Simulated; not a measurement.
**The substitutional impurity B_O in SiO2 (P3_121) at charge +1**

One charge state (+1) of a substitutional impurity in SiO2 (P3_121), run in a cell of 72 host atoms with 1 O taken out and 1 B put in.

Calculated with an electronic-structure code; plane-wave PAW DFT, r2SCAN; relaxation and single points of a defect supercell at fixed charge in a uniform background.

## (1) The structure

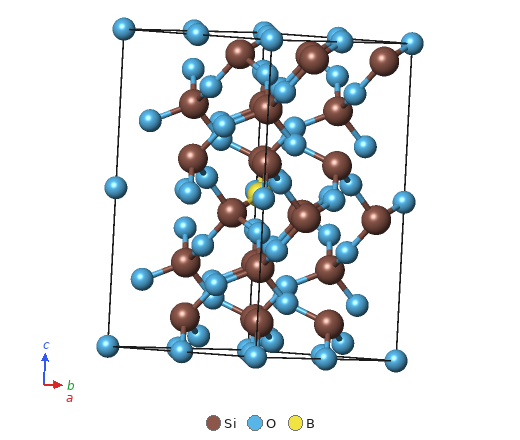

The starting structure, seen slightly off an axis (silicon brown, oxygen blue, boron yellow). Bonds to atoms that aren't drawn are left out. Some periodic images of atoms are drawn too.

The cell holds 72 atoms: 24 Si, 47 O and 1 B. Cell: a = 9.842 Å, b = 9.842 Å, c = 10.833 Å, α = 90.0°, β = 90.0°, γ = 120.0°. It derives from SiO2 (space group P3_121). Nearest the centre at fractional (0.293, 0.428, 0.559): B14 at 0.00 Å, Si10 at 1.61 Å, Si30 at 1.62 Å, O16 at 2.62 Å, O34 at 2.62 Å, O9 at 2.62 Å, O35 at 2.64 Å, O4 at 2.65 Å. The cell carries charge +1.

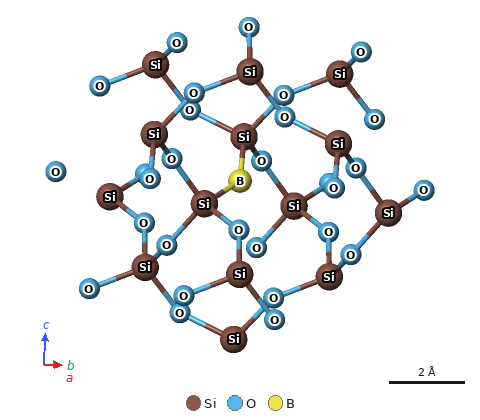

The atoms within 5 Å of the centre. Bonds to atoms that aren't drawn are left out.

Screening for the image-charge correction: ε∞ = (2.49, 2.49, 2.52), ε0 = (4.64, 4.64, 4.86), computed on the host (DFPT, PBEsol, on the r2SCAN cell), and a cell off the functional's own equilibrium shifts the ionic part.

The cell's shortest repeat is 9.8 Å.

## (2) Geometry, r2SCAN

Each atom starts 0.05 Å or so off its site in a random direction. Forces are taken at one point at (¼, ¼, ¼). The cell holds 1 electron fewer than the neutral one, with a uniform background that keeps it neutral on the whole.

Input file qp1.relax/input.yaml:

```yaml
crystal:
  lattice:
    - [9.84220413, 0.0, 0.0]
    - [-4.92110207, 8.52359881, 0.0]
    - [0.0, 0.0, 10.83306953]
  atoms:
    - { symbol: Si, position: [0.26551436, 0.26551436, 0.0] }
    - { symbol: Si, position: [0.0, 0.23448564, 0.33333333] }
    - { symbol: Si, position: [0.23448564, 0.0, 0.16666667] }
    - { symbol: O, position: [0.13451903, 0.2066065, 0.39229212] }
    - { symbol: O, position: [0.2933935, 0.42791253, 0.05895878] }
    - { symbol: O, position: [0.07208747, 0.36548097, 0.22562545] }
    - { symbol: O, position: [0.2066065, 0.13451903, 0.10770788] }
    - { symbol: O, position: [0.36548097, 0.07208747, 0.27437455] }
    - { symbol: O, position: [0.42791253, 0.2933935, 0.44104122] }
    - { symbol: Si, position: [0.26551436, 0.26551436, 0.5] }
    - { symbol: Si, position: [0.0, 0.23448564, 0.83333333] }
    - { symbol: Si, position: [0.23448564, 0.0, 0.66666667] }
    - { symbol: O, position: [0.13451903, 0.2066065, 0.89229212] }
    - { symbol: B, position: [0.2933935, 0.42791253, 0.55895878] }
    - { symbol: O, position: [0.07208747, 0.36548097, 0.72562545] }
    - { symbol: O, position: [0.2066065, 0.13451903, 0.60770788] }
    - { symbol: O, position: [0.36548097, 0.07208747, 0.77437455] }
    - { symbol: O, position: [0.42791253, 0.2933935, 0.94104122] }
    - { symbol: Si, position: [0.26551436, 0.76551436, 0.0] }
    - { symbol: Si, position: [0.0, 0.73448564, 0.33333333] }
    - { symbol: Si, position: [0.23448564, 0.5, 0.16666667] }
    - { symbol: O, position: [0.13451903, 0.7066065, 0.39229212] }
    - { symbol: O, position: [0.2933935, 0.92791253, 0.05895878] }
    - { symbol: O, position: [0.07208747, 0.86548097, 0.22562545] }
    - { symbol: O, position: [0.2066065, 0.63451903, 0.10770788] }
    - { symbol: O, position: [0.36548097, 0.57208747, 0.27437455] }
    - { symbol: O, position: [0.42791253, 0.7933935, 0.44104122] }
    - { symbol: Si, position: [0.26551436, 0.76551436, 0.5] }
    - { symbol: Si, position: [0.0, 0.73448564, 0.83333333] }
    - { symbol: Si, position: [0.23448564, 0.5, 0.66666667] }
    - { symbol: O, position: [0.13451903, 0.7066065, 0.89229212] }
    - { symbol: O, position: [0.2933935, 0.92791253, 0.55895878] }
    - { symbol: O, position: [0.07208747, 0.86548097, 0.72562545] }
    - { symbol: O, position: [0.2066065, 0.63451903, 0.60770788] }
    - { symbol: O, position: [0.36548097, 0.57208747, 0.77437455] }
    - { symbol: O, position: [0.42791253, 0.7933935, 0.94104122] }
    - { symbol: Si, position: [0.76551436, 0.26551436, 0.0] }
    - { symbol: Si, position: [0.5, 0.23448564, 0.33333333] }
    - { symbol: Si, position: [0.73448564, 0.0, 0.16666667] }
    - { symbol: O, position: [0.63451903, 0.2066065, 0.39229212] }
    - { symbol: O, position: [0.7933935, 0.42791253, 0.05895878] }
    - { symbol: O, position: [0.57208747, 0.36548097, 0.22562545] }
    - { symbol: O, position: [0.7066065, 0.13451903, 0.10770788] }
    - { symbol: O, position: [0.86548097, 0.07208747, 0.27437455] }
    - { symbol: O, position: [0.92791253, 0.2933935, 0.44104122] }
    - { symbol: Si, position: [0.76551436, 0.26551436, 0.5] }
    - { symbol: Si, position: [0.5, 0.23448564, 0.83333333] }
    - { symbol: Si, position: [0.73448564, 0.0, 0.66666667] }
    - { symbol: O, position: [0.63451903, 0.2066065, 0.89229212] }
    - { symbol: O, position: [0.7933935, 0.42791253, 0.55895878] }
    - { symbol: O, position: [0.57208747, 0.36548097, 0.72562545] }
    - { symbol: O, position: [0.7066065, 0.13451903, 0.60770788] }
    - { symbol: O, position: [0.86548097, 0.07208747, 0.77437455] }
    - { symbol: O, position: [0.92791253, 0.2933935, 0.94104122] }
    - { symbol: Si, position: [0.76551436, 0.76551436, 0.0] }
    - { symbol: Si, position: [0.5, 0.73448564, 0.33333333] }
    - { symbol: Si, position: [0.73448564, 0.5, 0.16666667] }
    - { symbol: O, position: [0.63451903, 0.7066065, 0.39229212] }
    - { symbol: O, position: [0.7933935, 0.92791253, 0.05895878] }
    - { symbol: O, position: [0.57208747, 0.86548097, 0.22562545] }
    - { symbol: O, position: [0.7066065, 0.63451903, 0.10770788] }
    - { symbol: O, position: [0.86548097, 0.57208747, 0.27437455] }
    - { symbol: O, position: [0.92791253, 0.7933935, 0.44104122] }
    - { symbol: Si, position: [0.76551436, 0.76551436, 0.5] }
    - { symbol: Si, position: [0.5, 0.73448564, 0.83333333] }
    - { symbol: Si, position: [0.73448564, 0.5, 0.66666667] }
    - { symbol: O, position: [0.63451903, 0.7066065, 0.89229212] }
    - { symbol: O, position: [0.7933935, 0.92791253, 0.55895878] }
    - { symbol: O, position: [0.57208747, 0.86548097, 0.72562545] }
    - { symbol: O, position: [0.7066065, 0.63451903, 0.60770788] }
    - { symbol: O, position: [0.86548097, 0.57208747, 0.77437455] }
    - { symbol: O, position: [0.92791253, 0.7933935, 0.94104122] }
  host:
    repeats: [2, 2, 2]
    atoms:
      - { symbol: Si, position: [0.53102872, 0.53102872, 0.0] }
      - { symbol: Si, position: [0.0, 0.46897128, 0.66666667] }
      # ... 7 more atoms of the perfect host
total_charge: 1
basis:
  ecutwfc: 500
  xc_grid: 2
hamiltonian:
  xc: r2scan
  pseudopotentials: { kind: paw, paw: { folder: soft_1 } }
kpoints:
  mp_grid: { grid: [1, 1, 1], shift: [0.25, 0.25, 0.25] }
scf:
  occupations: { method: fixed }
  max_iter: 100
output:
  forces: true
  charged_corrections:
    epsilon: [2.49, 2.49, 2.52]
    static_epsilon: [4.64, 4.64, 4.86]
    defect_position: [0.293394, 0.427913, 0.558959]
relax:
  f_tol: 0.02
  max_steps: 80
  random_displacement: { amplitude: 0.05, seed: 6924 }
checkpoint:
  write: "../qp1.relax.run"
  compress: false
  write_wavefunctions: true
  write_every: 100000
```

Run with:

```
> dft run input.yaml --threads 4 --pin off --max-ram 15073MiB --backend cpu --events-out ev --progress --plain --runs-dir out
```

Numbers of over 12 decimals in the logs are rounded to 6 here.

Log:

```text
[... repeated set-up lines and file paths are left out, and long positions are rounded to six places ...]
Engine: dft, aarch64-unknown-linux-gnu
Pseudopotentials: kind: paw
Pseudopotential: Si, paw, valence charge 4, recommended cutoff 500 eV (meta_gga), soft_1/Si.paw
Pseudopotential: O, paw, valence charge 6, recommended cutoff 500 eV (meta_gga), soft_1/O.paw
Pseudopotential: B, paw, valence charge 3, recommended cutoff 500 eV (meta_gga), soft_1/B.paw
Functional definition: r2SCAN
  parameter k0 = 0.174
  parameter k1 = 0.065
  parameter a1 = 4.9479
  exchange = r2scan_x(k0 = k0, k1 = k1, a1 = a1)
  correlation = r2scan_c
Crystal: 72 atoms, lattice volume = 908.797 Å³
Basis set: ecut = 500 eV, 23025 PW (Γ), exchange–correlation on 144×144×160 points (8 copies of the dense FFT grid, shifted against one another)
Bands: 262, of which v1, the nominal top of the filled ones, is band 190 counted from 1 (189 counted from 0)
Symmetry: 1 space group operations
k-points: 1
Non-local potential: Si, projectors of the file, l = 0: 2, l = 1: 2, l = 2: 1
Non-local potential: O, projectors of the file, l = 0: 2, l = 1: 2, l = 2: 1
Non-local potential: B, projectors of the file, l = 0: 2, l = 1: 2, l = 2: 1
PAW form: soft (Blöchl's): semilocal exchange-correlation on the pseudo side does not see the compensation charge
PAW frozen core: Si, regenerated for the run's functional (the file was generated under x = pbe(κ = 0.804, μ = 0.219515), c = pbe(β = 0.066725))
PAW frozen core: O, regenerated for the run's functional (the file was generated under x = pbe(κ = 0.804, μ = 0.219515), c = pbe(β = 0.066725))
PAW frozen core: B, regenerated for the run's functional (the file was generated under x = pbe(κ = 0.804, μ = 0.219515), c = pbe(β = 0.066725))
PAW one-centre angular grid: Si, 302 points (default); XC on 160 Gauss nodes
PAW one-centre angular grid: O, 302 points (default); XC on 160 Gauss nodes
PAW one-centre angular grid: B, 302 points (default); XC on 223 of its mesh's 2233 points in the sphere
Initial density: superposition of atomic densities (chi_scale 0.1, normalization cell, long waves kept (reshape's long-wave potential 0.39 eV rms))
Initial wavefunctions: pseudopotential atomic-orbital guess
Functional: x = r2scan, c = r2scan; τ floored in thin density (d = 2e-4 eV/Å³)
SCF iter   1: F=—  HF=-42334.664299 eV  |F-HF|=—  |Δ(HF+E_count)|=         —  Δρ=1.34e-1  dr2=1.49e2  dr2_τ=1.65e1  ethr=3.10e-3  ⟨swp⟩=5.0  Hψ=900  notcnv=0  defer=70
preconditioner: auto → Resta (q_TF=auto, 2.359 Å⁻¹)  ε∞=2.6  [insulator: Δε(μ)=1.338 eV  Ē_g=18.991 eV  n_scr=212 (ndim 8)  ℏωp=24.0 eV  f_vac=0.002  ε∞_Penn≈2.6]
SCF iter   2: F=—  HF=-42299.719655 eV  |F-HF|=—  |Δ(HF+E_count)|=    3.49e1  Δρ=4.62e-2  dr2=1.15e1  dr2_τ=3.08e0  ethr=3.10e-3  ⟨swp⟩=3.0  Hψ=610  notcnv=0  defer=70
SCF iter   3: F=—  HF=-42302.224820 eV  |F-HF|=—  |Δ(HF+E_count)|=    2.51e0  Δρ=2.28e-2  dr2=3.17e0  dr2_τ=2.09e-1  ethr=3.03e-3  ⟨swp⟩=3.0  Hψ=343  notcnv=0  defer=70
SCF iter   4: F=—  HF=-42302.590723 eV  |F-HF|=—  |Δ(HF+E_count)|=   3.66e-1  Δρ=9.89e-3  dr2=8.32e-1  dr2_τ=1.01e-1  ethr=8.34e-4  ⟨swp⟩=3.0  Hψ=426  notcnv=0  defer=70
SCF iter   5: F=—  HF=-42302.523129 eV  |F-HF|=—  |Δ(HF+E_count)|=   6.76e-2  Δρ=2.72e-3  dr2=5.90e-2  dr2_τ=8.92e-3  ethr=2.19e-4  ⟨swp⟩=4.0  Hψ=391  notcnv=0  defer=70
SCF iter   6: F=—  HF=-42302.523792 eV  |F-HF|=—  |Δ(HF+E_count)|=   6.63e-4  Δρ=8.84e-4  dr2=5.35e-3  dr2_τ=7.58e-4  ethr=1.55e-5  ⟨swp⟩=3.0  Hψ=372  notcnv=0  defer=70
SCF iter   7: F=—  HF=-42302.527888 eV  |F-HF|=—  |Δ(HF+E_count)|=   4.10e-3  Δρ=3.69e-4  dr2=9.93e-4  dr2_τ=1.31e-4  ethr=1.41e-6  ⟨swp⟩=2.0  Hψ=454  notcnv=0  defer=70
SCF iter   8: F=—  HF=-42302.528516 eV  |F-HF|=—  |Δ(HF+E_count)|=   6.27e-4  Δρ=8.88e-5  dr2=5.78e-5  dr2_τ=6.35e-6  ethr=2.61e-7  ⟨swp⟩=2.0  Hψ=388  notcnv=0  defer=70
SCF iter   9: F=-42302.528541 eV  HF=-42302.528539 eV  |F-HF|=1.28e-6  |Δ(HF+E_count)|=   2.36e-5  Δρ=3.31e-5  dr2=7.53e-6  dr2_τ=9.76e-7  ethr=2.63e-9  ⟨swp⟩=5.0  Hψ=975  notcnv=0
SCF 1 converged in 9 iterations: F = -42302.528541 eV  dr2 = 7.53e-6
  greatest PAW one-centre occupation: 0.876 electrons in one spin orbital (limit 2), on the O atom at site 33 (counted from 0), in its partial waves of l = 0
relax step   1: F+E_penalty+E_count = -42302.52854050 eV  Δ(F+E_penalty+E_count) = +0.000e0 eV  max|allowed force component| = 1.051e1 eV/Å  Δτ_max = 0.0000 Å  (9 SCF iters, dr2 threshold 1.00e-5 eV, accepted)
[... the SCF cycles and remarks between the steps are left out from here to the last step ...]
relax step   2: F+E_penalty+E_count = -42306.49299535 eV  Δ(F+E_penalty+E_count) = -3.964e0 eV  max|allowed force component| = 5.074e0 eV/Å  Δτ_max = 0.1341 Å  (6 SCF iters, dr2 threshold 1.00e-4 eV, accepted)
relax step   3: F+E_penalty+E_count = -42308.64693339 eV  Δ(F+E_penalty+E_count) = -2.154e0 eV  max|allowed force component| = 1.049e0 eV/Å  Δτ_max = 0.1984 Å  (6 SCF iters, dr2 threshold 1.00e-4 eV, accepted)
relax step   4: F+E_penalty+E_count = -42308.81528505 eV  Δ(F+E_penalty+E_count) = -1.684e-1 eV  max|allowed force component| = 3.068e-1 eV/Å  Δτ_max = 0.2000 Å  (6 SCF iters, dr2 threshold 6.88e-5 eV, accepted)
relax step   5: F+E_penalty+E_count = -42308.86353091 eV  Δ(F+E_penalty+E_count) = -4.825e-2 eV  max|allowed force component| = 1.065e-1 eV/Å  Δτ_max = 0.1510 Å  (7 SCF iters, dr2 threshold 5.88e-6 eV, accepted)
relax step   6: F+E_penalty+E_count = -42308.87021240 eV  Δ(F+E_penalty+E_count) = -6.681e-3 eV  max|allowed force component| = 9.248e-2 eV/Å  Δτ_max = 0.0709 Å  (8 SCF iters, dr2 threshold 9.70e-7 eV, accepted)
relax step   7: F+E_penalty+E_count = -42308.87295967 eV  Δ(F+E_penalty+E_count) = -2.747e-3 eV  max|allowed force component| = 5.081e-2 eV/Å  Δτ_max = 0.0239 Å  (7 SCF iters, dr2 threshold 1.03e-6 eV, accepted)
relax step   8: F+E_penalty+E_count = -42308.87337319 eV  Δ(F+E_penalty+E_count) = -4.135e-4 eV  max|allowed force component| = 1.119e-2 eV/Å  Δτ_max = 0.0092 Å  (6 SCF iters, dr2 threshold 7.79e-7 eV, accepted)
iter 1 solved again at ethr=3.47e-11 eV; its pass at ethr=3.10e-3 eV (dr2=1.32e-7 eV) is discarded
SCF iter   1: F=—  HF=-42308.873373 eV  |F-HF|=—  |Δ(HF+E_count)|=         —  Δρ=4.34e-6  dr2=1.32e-7  dr2_τ=1.35e-8  ethr=3.47e-11  ⟨swp⟩=1.0  Hψ=597  notcnv=0  defer=66
SCF iter   2: F=-42308.873373 eV  HF=-42308.873373 eV  |F-HF|=3.67e-9  |Δ(HF+E_count)|=   9.89e-9  Δρ=1.59e-6  dr2=2.22e-8  dr2_τ=2.07e-9  ethr=2.63e-11  ⟨swp⟩=3.0  Hψ=961  notcnv=0
SCF 9 converged in 2 iterations: F = -42308.873373 eV  dr2 = 2.22e-8
relax step   9: F+E_penalty+E_count = -42308.87337323 eV  Δ(F+E_penalty+E_count) = -4.459e-8 eV  max|allowed force component| = 1.124e-2 eV/Å  Δτ_max = 0.0000 Å  (2 SCF iters, accepted)
NSCF: frozen V_eff on 1 k-points
the band table was solved once a step of the walk had ended and its energy, with any forces and stress, was formed, with the checks that follow a solve (1446 applications of the Hamiltonian). They found nothing against the state; [...]
iter 1 solved again at ethr=5.83e-12 eV; its pass at ethr=3.10e-3 eV (dr2=2.22e-8 eV) is discarded
SCF iter   1: F=—  HF=-42308.873373 eV  |F-HF|=—  |Δ(HF+E_count)|=         —  Δρ=1.59e-6  dr2=2.22e-8  dr2_τ=2.08e-9  ethr=5.83e-12  ⟨swp⟩=1.0  Hψ=730  notcnv=0
SCF iter   2: F=-42308.873373 eV  HF=-42308.873373 eV  |F-HF|=3.51e-9  |Δ(HF+E_count)|=   3.59e-9  Δρ=8.11e-7  dr2=7.38e-9  dr2_τ=1.79e-10  ethr=5.83e-12  ⟨swp⟩=3.0  Hψ=599  notcnv=0
SCF 10 converged in 2 iterations: F = -42308.873373 eV  dr2 = 7.38e-9
NSCF: frozen V_eff on 1 k-points
the band table was solved once a step of the walk had ended and its energy, with any forces and stress, was formed, with the checks that follow a solve (928 applications of the Hamiltonian). They found nothing against the state; [...]
SCF converged after 2 iterations
Free energy (F): -42308.873373 eV
Harris-Foulkes:  -42308.873373 eV  (|F-HF|=3.51e-9)
Internal energy: -42308.873373 eV  (E = F + TS)
E sigma→0 (E₀):  -42308.873373 eV
Fermi energy:    2.231271 eV
--- Per-component energies (eV) ---
  E_band       = -1887.041307
  E_kinetic    = 9254.304903
  E_local      = -23227.746048  (includes V_loc(G=0)·N_el)
  E_nonlocal   = 2949.060507
  E_hartree    = 8561.639540
  E_xc         = -4670.759401
  E_vxc        = -6145.006891  (∫ρ·V_xc dr)
  E_paw        = -20316.337236  (= ΣΔE_a)
  E_vpaw       = -2224.120800  (= ΣTr[D̂ρ^β])
  E_aug_tail   = 0.013250  (compensation charges beyond the density's cutoff)
  E_vtau       = 383.174387  (kinetic-family band-sum trace: ∫τ·v_τ [+ j·A + Jᵃ·Aᵃ] dr)
  E_ewald      = -14855.694819
  E_core_change = -3.354069  (= ΣΔE_core)
  E_smearing   = -0.000000  (= −TS)
  E_closure    = -0.000000  (closes the sum)
  E_deformation_potential = 11.891312  (in the stress; not in F)
  Σ components = -42308.873373   (vs F -42308.873373, Δ=0.00e0)
--- Forces (eV/Å), atoms counted from 1 ---
  atom   1  Si     0.00111720    -0.00033074    -0.00296863
  atom   2  Si     0.00035375    -0.00068694    -0.00162748
  [... 1 atom left out ...]
  atom   4  O     -0.00011075    -0.00475901    -0.00455443
  [... 4 atoms left out ...]
  atom   9  O      0.00238262    -0.00134549    -0.00019926
  atom  10  Si     0.00010795     0.00449645     0.00610972
  [... 3 atoms left out ...]
  atom  14  B     -0.01125984     0.00294185    -0.00021048
  atom  15  O      0.00410625     0.00060748    -0.00233854
  atom  16  O     -0.00089897     0.00254185    -0.00729881
  [... 9 atoms left out ...]
  atom  26  O      0.00193560     0.00104015     0.00536063
  [... 3 atoms left out ...]
  atom  30  Si    -0.00387137     0.00330773     0.00903598
  [... 3 atoms left out ...]
  atom  34  O      0.00184082    -0.00141543    -0.00630536
  atom  35  O     -0.00087446    -0.00515289    -0.00663499
  [... 37 atoms left out ...]
  max |Σ_I F_I| component: 2.08e-3 eV/Å
--- Charged-cell corrections in eV (Makov–Payne, q = +1.000 e, ε = [4.640, 4.640, 4.860]) ---
  F (periodic)     = -42308.873373  (uncorrected; the corrections below are reported, never added to it)
  E_corr1          = +0.447975  (monopole, q²α_M/2ε̄L, of the cell on which ε is isotropic)
  F Makov-Payne    = -42308.425399  (F + E_corr1; no measured alignment; for a localised charge, not one spread in a band: unchecked)
  no potential alignment in this run, which stands beside a crystal: run the host's input off dft write-host-input, and read the two finished runs by dft place-levels (neither reads a slab, a wire or a sheet, whose cell leaves a vacuum)
--- Band table (eV) ---
  k-point 0: bands = ["-18.1506", "-18.0038", "-17.9393", "-17.9077", [... 254 left out ...] "14.8188", "14.8699", "14.9026", "14.9880"]
--- Relaxed structure (9 steps of the walk, 9 accepted, 0 SCFs on fresh bases) ---
  F+E_penalty+E_count = -42308.87337323 eV   max|allowed force component| = 1.124e-2 eV/Å
  atoms:
    - { symbol: Si, position: [0.274638, 0.274486, -0.000183] }
    - { symbol: Si, position: [-0.004038, 0.224843, 0.326027] }
    [... 1 atom left out ...]
    - { symbol: O, position: [0.130379, 0.185176, 0.372110] }
    [... 4 atoms left out ...]
    - { symbol: O, position: [0.430037, 0.272551, 0.434738] }
    - { symbol: Si, position: [0.261131, 0.237649, 0.478018] }
    [... 3 atoms left out ...]
    - { symbol: B, position: [0.271326, 0.419558, 0.560464] }
    - { symbol: O, position: [0.061285, 0.379105, 0.739979] }
    - { symbol: O, position: [0.198945, 0.131548, 0.601795] }
    [... 9 atoms left out ...]
    - { symbol: O, position: [0.351094, 0.564452, 0.283939] }
    [... 3 atoms left out ...]
    - { symbol: Si, position: [0.218209, 0.527365, 0.688009] }
    [... 3 atoms left out ...]
    - { symbol: O, position: [0.190026, 0.655056, 0.619554] }
    - { symbol: O, position: [0.359803, 0.587873, 0.784279] }
    [... 37 atoms left out ...]
```

It took 3 min on 4 threads of Arm Neoverse V1, shared host; peak memory 2.1 GiB; 11 min of CPU time.

[end of part 1 of 2]

[Logs are printed without paths, hosts, clocks, repeated set-up lines and the standing remarks that a program may print on its own settings, such as how far it seeks lower states.]

[Hosts, paths, dates, database ids (printed as entryN), source tags and the programs' standing remarks are cut or masked in the printed files.]

[A defect's name tells the site on which it was built; relaxed atoms can leave that site.]

[For some hosts the program warned that the k-mesh of the response run may be too coarse for force constants and the static dielectric constant; such warnings are not shown here.]
